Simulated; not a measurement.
# Infrared spectrum of NaH from first principles

NaH in the cubic space group Fm3̄m, with a = 4.791 Å. Zone-centre modes computed with PBEsol by linear response (a plane-wave cutoff of 420 eV and 8 × 8 × 8 k-points), at the computed lattice constants. Each line is drawn with a width of 8 cm⁻¹, chosen for the plot; the lines are those of transverse modes, and the longitudinal ones of polar modes lie higher.

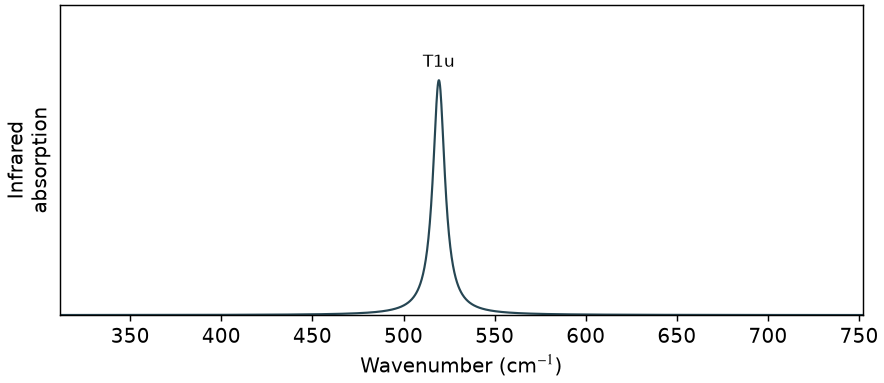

With two atoms in the primitive cell there are 3 optical modes. The two transverse ones lie at 519.4 cm⁻¹; the longitudinal one is lifted by its electric field. The vibrations raise the dielectric constant from 3.25 (electrons alone) to 9.57. By the Lyddane–Sachs–Teller relation the longitudinal partner of the single infrared mode then lies at 891 cm⁻¹.

Measured cost: 6 s on 2 threads of Arm Neoverse V2, shared host (DFPT phonons, PBEsol, NaH, 2 atoms, k-mesh 8×8×8, cutoff 420 eV).
